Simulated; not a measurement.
**Si$_{3}$NH$_{8}$Cl: single-point calculation**

Si$_{3}$NH$_{8}$Cl, computed with RKS B3LYP-D4/def2-TZVPP.

The geometry comes from this level: PBE0-D4/def2-TZVP.

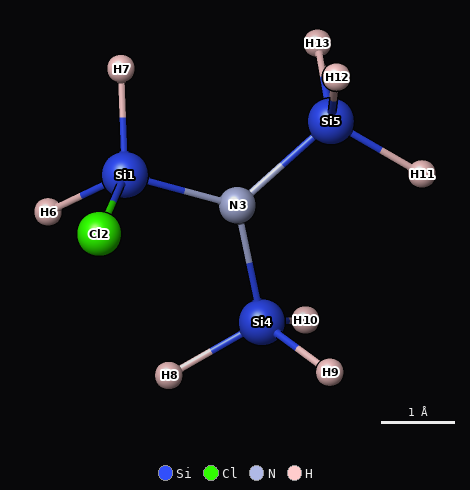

*The structure (ball-and-stick view, seen at a tilt; atoms are numbered from 1 in the order of the input).*

Bond lengths as drawn: Cl–Si 2.06 Å, H–Si 1.48 to 1.49 Å and N–Si 1.72 to 1.74 Å.

## Summary

```json
{"quantity": "outcome", "value": "converged"}
{"quantity": "total energy", "value": "−37783.8679 eV"}
{"quantity": "mean-field energy", "value": "−37783.1997 eV"}
{"quantity": "dispersion energy", "value": "−0.6682 eV"}
{"quantity": "SCF solution under orbital rotations", "value": "stable"}
{"quantity": "hardware", "value": "4 CPU threads and a GPU, shared host"}
{"quantity": "wall time", "value": "2.7 s (CPU time 2.6 s)"}
{"quantity": "peak memory", "value": "0.84 GiB"}
```

## The input
```yaml
crystal:
  periodic: [false, false, false]
  atoms:
    - {symbol: Si, position_ang: [0.396262, 1.550848, 0.258209]}
    - {symbol: Cl, position_ang: [2.298147, 1.143418, 0.932157]}
    - {symbol: N, position_ang: [-0.382076, 0.140912, -0.332848]}
    - {symbol: Si, position_ang: [-0.935581, -1.097315, 0.761784]}
    - {symbol: Si, position_ang: [-0.499342, -0.126678, -2.051283]}
    - {symbol: H, position_ang: [-0.335544, 2.126142, 1.406661]}
    - {symbol: H, position_ang: [0.521744, 2.512781, -0.861524]}
    - {symbol: H, position_ang: [-0.790765, -0.568808, 2.142257]}
    - {symbol: H, position_ang: [-0.136511, -2.340986, 0.618792]}
    - {symbol: H, position_ang: [-2.360497, -1.420591, 0.491436]}
    - {symbol: H, position_ang: [-0.945269, -1.530962, -2.247533]}
    - {symbol: H, position_ang: [0.817894, 0.080162, -2.705303]}
    - {symbol: H, position_ang: [-1.488091, 0.790771, -2.674233]}
basis:
  gaussian: {orbitals: def2-TZVPP}
hamiltonian: {xc: {name: B3LYP}, dispersion: d4}
```

Command:
```bash
dft run in.yaml --threads 4 --pin off --events-out ev --progress --plain --max-ram 66560MiB --backend cuda --devices 0, --max-vram 37GiB
```

## The program's output
```
Functional definition: B3LYP
  name "B3LYP"
  cite "Stephens, Devlin, Chabalowski & Frisch, J. Phys. Chem. 98, 11623 (1994) doi:10.1021/j100096a001"
  cite "Becke, Phys. Rev. A 38, 3098 (1988) doi:10.1103/PhysRevA.38.3098"
  cite "Lee, Yang & Parr, Phys. Rev. B 37, 785 (1988) doi:10.1103/PhysRevB.37.785"
  cite "Vosko, Wilk & Nusair, Can. J. Phys. 58, 1200 (1980) doi:10.1139/p80-159"
  parameter a0 = 0.2
  parameter ax = 0.72
  parameter ac = 0.81
  exchange = (1 - a0 - ax)*slater_x + ax*b88_x + a0*exact_x
  correlation = (1 - ac)*vwn_rpa_c + ac*lyp_c
1813 factors; their error is unknown
mean field evaluation 1: about -37775.1973 eV, gradient 6.6e1 eV
mean field evaluation 2: about -37754.3669 eV, gradient 1.1e2 eV
mean field evaluation 4: about -37783.1027 eV, gradient 4.7e0 eV
mean field evaluation 8: about -37783.1446 eV, gradient 7.3e-2 eV
mean field -37783.19940278 eV, -1388.5069676799 hartree, gradient 5.8e-5 eV, S^2 0.000000; 0 other end points of the search recorded, 0 dependent functions left out
reference -37783.19973755 eV, -1388.5069799824 hartree; 37, 37 occupied and 274, 274 virtual orbitals, 1813 factors
Total energy: -37783.86792433 eV, -1388.5315353936 hartree
```

Hardware: one NVIDIA H100 GPU, with 4 threads of AMD EPYC 7R13. The machine and GPU were shared, and the program was a development build.
